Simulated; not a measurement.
# HfTiB4(001) (P6/mmm bulk, slab 12 Å thick): simulated STM

Aim: relax HfTiB4(001) (P6/mmm bulk, slab 12 Å thick), then simulate its STM images at several biases.

Method: DFT PBE, scalar-relativistic, plane waves, PAW.

### 1 The structure to begin with

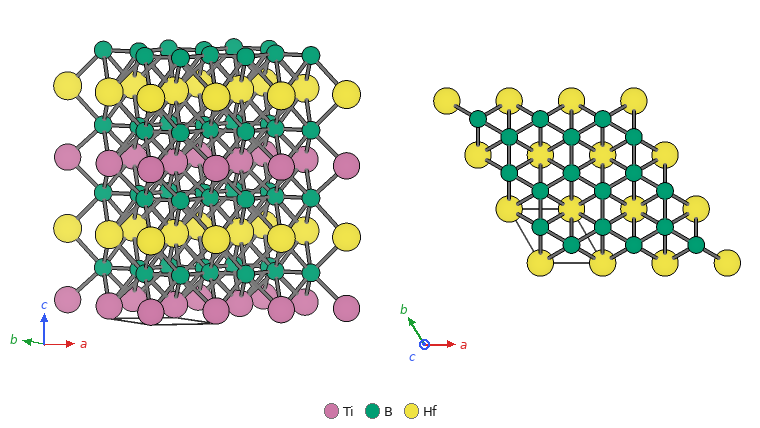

Start, viewed from the side (left, normal up) and from above (right); titanium pink, boron teal, hafnium yellow; 3×3 surface cells (two deep in side views), with atoms on the cell's edges repeated; the outline under the slab is one cell, and the vacuum is left out.

As a file:

```xyz
12
Lattice="3.0836 0.0000 0.0000 -1.5418 2.6705 0.0000 0.0000 0.0000 31.8170" Properties=species:S:1:pos:R:3 pbc="T T T"
Ti    0.0000    0.0000   10.0000
B     0.0000    1.7803   11.5943
B     1.5418    0.8902   11.5943
Hf    0.0000    0.0000   13.3528
B     0.0000    1.7803   15.1114
B     1.5418    0.8902   15.1114
Ti    0.0000    0.0000   16.7056
B     0.0000    1.7803   18.2999
B     1.5418    0.8902   18.2999
Hf    0.0000    0.0000   20.0584
B     0.0000    1.7803   21.8170
B     1.5418    0.8902   21.8170
```

Slab cut from the bulk at the bulk's listed lattice constants, lower half held.

### 2 Relaxing the atoms

File input.yaml:

```yaml
crystal:
  lattice:
    - [3.08361449, 0.0, 0.0]
    - [-1.54180725, 2.67048849, 0.0]
    - [0.0, 0.0, 31.8169943443]
  atoms:
    - { symbol: Ti, position: [0.0, 0.0, 0.3142974441] }
    - { symbol: B, position: [0.33333333, 0.66666666, 0.3644043889] }
    - { symbol: B, position: [0.66666667, 0.33333334, 0.3644043889] }
    - { symbol: Hf, position: [0.0, 0.0, 0.4196754559] }
    - { symbol: B, position: [0.33333333, 0.66666666, 0.4749465229] }
    - { symbol: B, position: [0.66666667, 0.33333334, 0.4749465229] }
    - { symbol: Ti, position: [0.0, 0.0, 0.5250534771] }
    - { symbol: B, position: [0.33333333, 0.66666666, 0.5751604219] }
    - { symbol: B, position: [0.66666667, 0.33333334, 0.5751604219] }
    - { symbol: Hf, position: [0.0, 0.0, 0.6304314889] }
    - { symbol: B, position: [0.33333333, 0.66666666, 0.6857025559] }
    - { symbol: B, position: [0.66666667, 0.33333334, 0.6857025559] }
basis:
  ecutwfc: 420.0
  fft_grid_basis: typed
kpoints:
  mp_grid: { grid: [12, 12, 1] }
hamiltonian:
  xc: pbe
  pseudopotentials: { kind: paw }
scf:
  occupations: { method: gaussian, width: 0.1 }
output:
  forces: true
  eigenvalues: true
efield:
  axis: 3
  dipole_correction: true
  ramp_width: 0.04
relax:
  adjacent_minimum: "off"
  f_tol: 0.04
  max_steps: 40
  constraints: [{ sites: [0, 1, 2, 3, 4, 5] }]
```

Started as:

```console
dft run input.yaml --threads 1 --pin off --max-ram 2211MiB --backend cpu --events-out ev --progress --plain --runs-dir out
```

Log:

```text
Warning: RAYON_NUM_THREADS=1 ignored (pool sized by the plan → 1); use --threads N
Engine: dft, aarch64-unknown-linux-gnu
Pseudopotentials: kind: paw
Pseudopotential: Ti, paw, valence charge 12, recommended cutoff 420 eV (normal), Ti.paw
Pseudopotential: B, paw, valence charge 3, recommended cutoff 420 eV (normal), B.paw
Pseudopotential: Hf, paw, valence charge 26, recommended cutoff 420 eV (normal), Hf.paw
Functional definition: PBE
  parameter kappa = 0.804
  parameter beta = 0.06672455060314922
  exchange = pbe_x(kappa = kappa, mu = beta*pi^2/3)
  correlation = pbe_c(beta = beta)
Crystal: 12 atoms, lattice volume = 262.005 Å³
Basis set: ecut = 420 eV, 5087 PW (Γ), exchange–correlation on 48×48×432 points (8 copies of the dense FFT grid, shifted against one another)
Bands: 62, of which v1, the nominal top of the filled ones, is band 50 counted from 1 (49 counted from 0)
Symmetry: 12 space group operations
Space group: P6mm (ITA 183), of the structure as read, at distance tolerance 6.4e-5 Å
k-points: 19 of 144
Non-local potential: Ti, projectors of the file, l = 0: 3, l = 1: 2, l = 2: 3, l = 3: 1
Non-local potential: B, projectors of the file, l = 0: 2, l = 1: 2, l = 2: 1
Non-local potential: Hf, projectors of the file, l = 0: 3, l = 1: 2, l = 2: 2, l = 3: 3
PAW form: soft (Blöchl's): semilocal exchange-correlation on the pseudo side does not see the compensation charge
PAW one-centre angular grid: Ti, 590 points (default); XC on 64 Gauss nodes
PAW one-centre angular grid: B, 110 points (default); XC on 64 Gauss nodes
PAW one-centre angular grid: Hf, 590 points (default); XC on 64 Gauss nodes
Initial density: superposition of atomic densities (neutral atoms: chi_scale 0, normalization atom), corrected by the library's trained network
Initial wavefunctions: pseudopotential atomic-orbital guess
Functional: x = pbe(κ = 0.804, μ = 0.2195149727645171), c = pbe(β = 0.06672455060314922)
SCF iter   1: F=—  HF=-37697.339505 eV  |F-HF|=—  |Δ(HF+E_count)|=         —  Δρ=6.72e-3  dr2=3.68e0  ethr=1.77e-3  p=-0.067 e·Å  D=-4.60e-2 V/Å  ΔV_dip=1.46 eV  dr2_dipole=2.18e0  V_vac-E_F(+/−)=6.14/4.67 eV  ⟨swp⟩=8.1  Hψ=5507  notcnv=0  defer=1
efield: sawtooth ramp at fractional position 0.9800 (placed from the atoms, in the widest stretch of the axis that holds none; the zero of the levels goes with the place), width 0.0400; the density the first Hamiltonian is built on has a dipole p = -0.067 e·Å; the dipole correction subtracts the counter field D = -4.60e-2 V/Å, which shifts the + side's vacuum level by +1.46 eV against the − side's; the planar-averaged density in the ramp window peaks in size at 5.2e-6 e/Å³
preconditioner: auto → LDOS  [metal: Δε(μ)=0.037 eV  Ē_g=9.938 eV  σ=0.100 eV  W_gap=0.21  n_scr=22 (ndim 8)  ℏωp=18.9 eV  f_vac=0.519  D(μ)=5.98/eV (n_scr^D=20)  β→1.0]
SCF iter   2: F=—  HF=-37697.304144 eV  |F-HF|=—  |Δ(HF+E_count)|=   3.54e-2  Δρ=1.99e-3  dr2=2.64e-1  ethr=1.77e-3  p=-0.075 e·Å  D=-5.21e-2 V/Å  ΔV_dip=1.66 eV  dr2_dipole=1.73e-1  V_vac-E_F(+/−)=6.28/4.62 eV  ⟨swp⟩=1.0  Hψ=1368  notcnv=0  defer=7
SCF iter   3: F=—  HF=-37697.303548 eV  |F-HF|=—  |Δ(HF+E_count)|=   5.97e-4  Δρ=3.26e-4  dr2=3.19e-3  ethr=2.64e-4  p=-0.074 e·Å  D=-5.13e-2 V/Å  ΔV_dip=1.63 eV  dr2_dipole=6.04e-4  V_vac-E_F(+/−)=6.27/4.64 eV  ⟨swp⟩=1.1  Hψ=1139  notcnv=0  defer=29
SCF iter   4: F=—  HF=-37697.303565 eV  |F-HF|=—  |Δ(HF+E_count)|=   1.70e-5  Δρ=1.52e-4  dr2=2.83e-4  ethr=3.19e-6  p=-0.074 e·Å  D=-5.13e-2 V/Å  ΔV_dip=1.63 eV  dr2_dipole=2.77e-5  V_vac-E_F(+/−)=6.27/4.64 eV  ⟨swp⟩=2.5  Hψ=2007  notcnv=0  defer=29
iter 5 did not close the SCF: its close was put off for the readings that it lacked (scf_convergence_deferred on its scf_iter line)
SCF iter   5: F=-37697.303506 eV  HF=-37697.303537 eV  |F-HF|=3.05e-5  |Δ(HF+E_count)|=   2.79e-5  Δρ=7.62e-5  dr2=2.53e-5  ethr=2.83e-7  p=-0.074 e·Å  D=-5.13e-2 V/Å  ΔV_dip=1.63 eV  dr2_dipole=4.86e-6  V_vac-E_F(+/−)=6.27/4.64 eV  ⟨swp⟩=2.2  Hψ=1991  notcnv=0  defer=29
SCF iter   6: F=-37697.303526 eV  HF=-37697.303541 eV  |F-HF|=1.52e-5  |Δ(HF+E_count)|=   3.94e-6  Δρ=4.79e-5  dr2=1.34e-5  ethr=2.53e-8  p=-0.074 e·Å  D=-5.12e-2 V/Å  ΔV_dip=1.63 eV  dr2_dipole=1.15e-6  V_vac-E_F(+/−)=6.26/4.64 eV  ⟨swp⟩=15.9  Hψ=7153  notcnv=0
SCF 1 converged in 6 iterations: F = -37697.303526 eV  dr2 = 1.34e-5
relax step   1: F+E_penalty+E_count = -37697.30352561 eV  Δ(F+E_penalty+E_count) = +0.000e0 eV  max|allowed force component| = 9.653e-1 eV/Å  Δτ_max = 0.0000 Å  (6 SCF iters, dr2 threshold 4.00e-5 eV, accepted)
[... 14 lines left out ...]
relax step   2: F+E_penalty+E_count = -37697.34957058 eV  Δ(F+E_penalty+E_count) = -4.604e-2 eV  max|allowed force component| = 1.066e-1 eV/Å  Δτ_max = 0.0865 Å  (8 SCF iters, dr2 threshold 5.82e-5 eV, accepted)
[... 16 lines left out ...]
relax step   3: F+E_penalty+E_count = -37697.35242805 eV  Δ(F+E_penalty+E_count) = -2.857e-3 eV  max|allowed force component| = 5.360e-2 eV/Å  Δτ_max = 0.0354 Å  (11 SCF iters, accepted)
[... 11 lines left out ...]
relax step   4: F+E_penalty+E_count = -37697.35277095 eV  Δ(F+E_penalty+E_count) = -3.429e-4 eV  max|allowed force component| = 5.791e-3 eV/Å  Δτ_max = 0.0102 Å  (8 SCF iters, accepted)
SCF converged after 8 iterations
Free energy (F): -37697.352771 eV
Harris-Foulkes:  -37697.352771 eV  (|F-HF|=7.19e-8)
Internal energy: -37697.316372 eV  (E = F + TS)
E sigma→0 (E₀):  -37697.334571 eV
Entropy (-TS):   -0.036399 eV (-3.033 meV/atom)
Fermi energy:    4.431455 eV
Dipole field:    D = -0.046786 V/Å  (p = -0.067743 e·Å, saw-weighted, corrected)
Work function:   Φ+ = 6.1135 eV   Φ− = 4.6250 eV
Levels:          The Fermi level and band energies are counted from a zero that moves with the ramp; work functions are not
--- Per-component energies (eV) ---
  E_band       = -1294.876182
  E_kinetic    = 1795.907727
  E_local      = -216092.594810  (includes V_loc(G=0)·N_el)
  E_nonlocal   = -2382.494710
  E_hartree    = 106999.181901
  E_xc         = -1059.727707
  E_vxc        = -1091.961136  (∫ρ·V_xc dr)
  E_paw        = -16581.327983  (= ΣΔE_a)
  E_vpaw       = 2477.935730  (= ΣTr[D̂ρ^β])
  E_aug_tail   = 0.000194  (compensation charges beyond the density's cutoff)
  E_efield     = 0.001585  (sawtooth field / dipole correction)
  E_vefield    = 0.008642  (∫n·V_field dr)
  E_ewald      = 89623.737431
  E_smearing   = -0.036399  (= −TS)
  E_closure    = -0.000000  (closes the sum)
  Σ components = -37697.352771   (vs F -37697.352771, Δ=0.00e0)
--- Forces (eV/Å), atoms counted from 1 ---
  atom   1  Ti    -0.00000000     0.00000000     0.79865874
  atom   2  B     -0.00000000    -0.00000000    -0.44870456
  atom   3  B      0.00000000     0.00000000    -0.44870456
  atom   4  Hf    -0.00000000     0.00000000    -0.00807222
  atom   5  B      0.00000000    -0.00000000     0.05266360
  atom   6  B     -0.00000000     0.00000000     0.05266360
  atom   7  Ti     0.00000000     0.00000000     0.00245258
  atom   8  B     -0.00000000    -0.00000000    -0.00151545
  atom   9  B      0.00000000     0.00000000    -0.00151545
  atom  10  Hf     0.00000000     0.00000000     0.00579066
  atom  11  B      0.00000000    -0.00000000    -0.00184375
  atom  12  B      0.00000000     0.00000000    -0.00184375
  max |Σ_I F_I| component: 2.94e-5 eV/Å
--- Band table (eV; the first three rows and the last of 19) ---
  k-point 0: bands = ["-56.9789", "-56.6406", "-52.6693", "-52.4232", "-29.1461", "-28.8545", "-28.6751", "-28.6751", "-28.5060", "-28.5060", "-26.0110", "-25.6709", "-25.3123", "-25.3123", "-24.9794", "-24.9794", "-8.7584", "-8.1481", "-7.3249", "-6.9345", "-6.9332", "-6.9186", "-6.9186", "-6.8949", "-6.8949", "-6.8075", "-6.6330", "-6.5851", "-6.5658", "-6.5658", "-6.5475", "-6.5475", "-6.4552", "-5.9930", "-2.8102", "-1.5326", "-0.0513", "1.4373", "2.0809", "2.0809", "2.5928", "2.5928", "2.9753", "3.2407", "3.2407", "4.1239", "4.3358", "4.3358", "4.5058", "4.7700", "4.7700", "5.3222", "5.3222", "5.5624", "5.5783", "5.5783", "6.2174", "6.5333", "6.5333", "6.8747", "6.8747", "7.5121"]
[... 3 lines left out ...]
--- Relaxed structure (4 steps of the walk, 4 accepted, 0 SCFs on fresh bases) ---
  F+E_penalty+E_count = -37697.35277095 eV   max|allowed force component| = 5.791e-3 eV/Å
  atoms:
    - { symbol: Ti, position: [0.0, 0.0, 0.3142974441] }
    - { symbol: B, position: [0.3333333333333334, 0.6666666666666667, 0.3644043889] }
    - { symbol: B, position: [0.6666666666666667, 0.3333333333333333, 0.3644043889] }
    - { symbol: Hf, position: [0.0, 0.0, 0.4196754559] }
    - { symbol: B, position: [0.3333333333333334, 0.6666666666666667, 0.4749465229] }
    - { symbol: B, position: [0.6666666666666667, 0.3333333333333333, 0.4749465229] }
    - { symbol: Ti, position: [-5.452075276063295e-35, -1.923173685792347e-34, 0.5251814485900125] }
    - { symbol: B, position: [0.3333333333333334, 0.6666666666666667, 0.5753871565772594] }
    - { symbol: B, position: [0.6666666666666667, 0.3333333333333333, 0.5753871565772594] }
    - { symbol: Hf, position: [1.5771254519811007e-33, 1.3221819076825782e-33, 0.6318182843644489] }
    - { symbol: B, position: [0.3333333333333334, 0.6666666666666667, 0.6837773363903874] }
    - { symbol: B, position: [0.6666666666666667, 0.3333333333333333, 0.6837773363903874] }
```

Wall time 3 min (1 thread of Arm Neoverse V1, shared host); peak memory 0.61 GiB.

Relaxation path:

| step | E - E(step 1) (eV/cell) | largest force component (eV/Å) |
| --- | --- | --- |
| 1 | 0.0000 | 0.9653 |
| 2 | -0.0460 | 0.1066 |
| 3 | -0.0489 | 0.0536 |
| 4 | -0.0492 | 0.0058 |

Step 1 is the start.

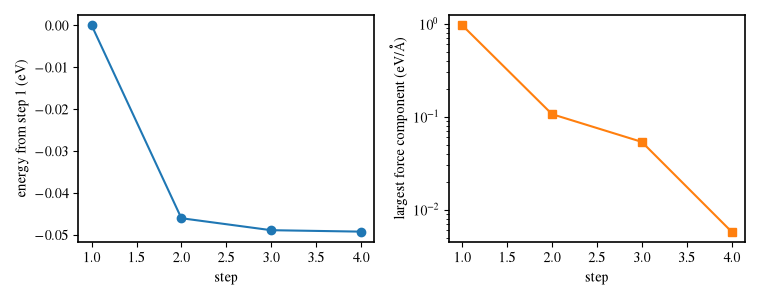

Energy and largest force along the relaxation.

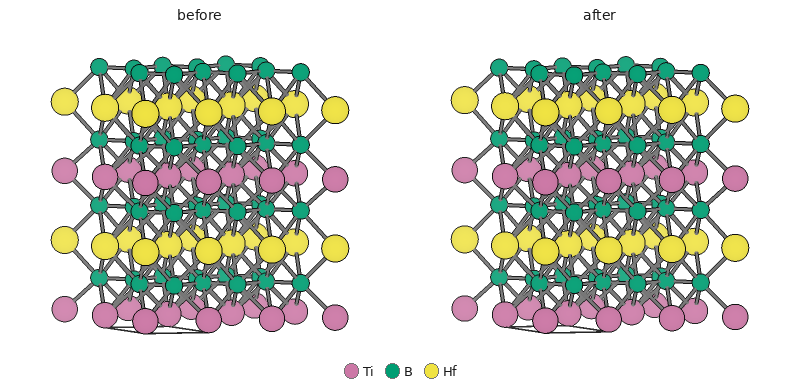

Before and after, at one scale. The change is too small to see at this scale.

A dipole layer in the vacuum cancels the field that periodic copies would set up if the slab's two faces differ.

Atoms 1, 2, 3, 4, 5, 6 (counted from 1; the input counts from 0) are held at their places.

This gives work function 6.11 eV (top face), 4.62 eV (bottom face); dipole along +c -0.068 e·Å per cell.

(Part 1 of 2 ends here.)
